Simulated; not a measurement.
```
Zr B Rh
1.0
     4.11326    0.00000    0.00000
     0.00000    4.11326    0.00000
     0.00000    0.00000    4.11326
Zr B Rh
1 1 3
Cartesian
  0.0000 0.0000 0.0000
  2.0566 2.0566 2.0566
  0.0000 2.0566 2.0566
  2.0566 2.0566 0.0000
  2.0566 0.0000 2.0566
```

Space group Pm-3m; the calculation finds a residual pressure of about −9 GPa at this fixed cell. The cell comes from a database of computed structures, not from a measurement.

Theory: DFT LDA, scalar-relativistic, plane waves, PAW.

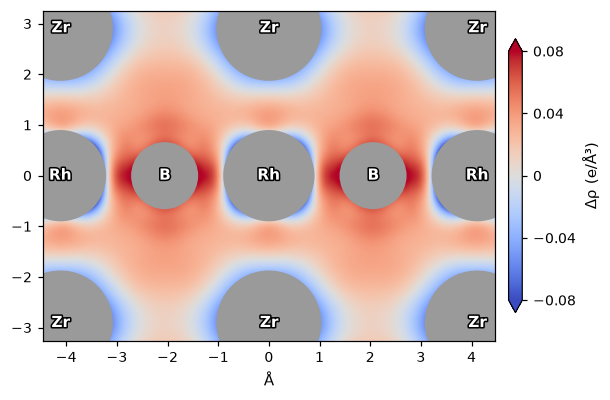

ZrBRh₃. Bonding charge density, ρ(crystal) − Σ ρ(neutral atoms): a map on the (11̄0) plane of the conventional cell, with grey discs over the atomic cores. Cores are masked to 1.0 Å (Zr), 0.7 Å (B) and 0.9 Å (Rh).

In a PAW calculation such maps are meaningful between the atoms, not at the nuclei.

Describe the bonding charge.

Answer. B–Rh (2.06 Å): Δρ is +0.05 e/Å³ at the midpoint (close to a masked core, so read it with care).
- Rh–Rh (2.91 Å): Δρ is +0.04 e/Å³ at the midpoint (this contact isn't in the plane drawn).
- Rh–Zr (2.91 Å): Δρ is +0.02 e/Å³ at the midpoint.
- Over the whole cell, outside the masked cores, the largest gain lies at the edge of the masked core of B, and the largest loss lies at the edge of the masked core of Rh.
- The rearranged charge, half the integral of |Δρ|, is about 0.24 e an atom.
- Bader charges: Zr +1.70, B +0.08 and Rh −0.59 e. Among metals such charges hang on how the charge between the atoms is shared out.

Cost of the run: 36 s on 2 threads of Intel(R) Xeon(R) Processor @ 2.70GHz, on a shared host, peak memory 0.42 GiB.
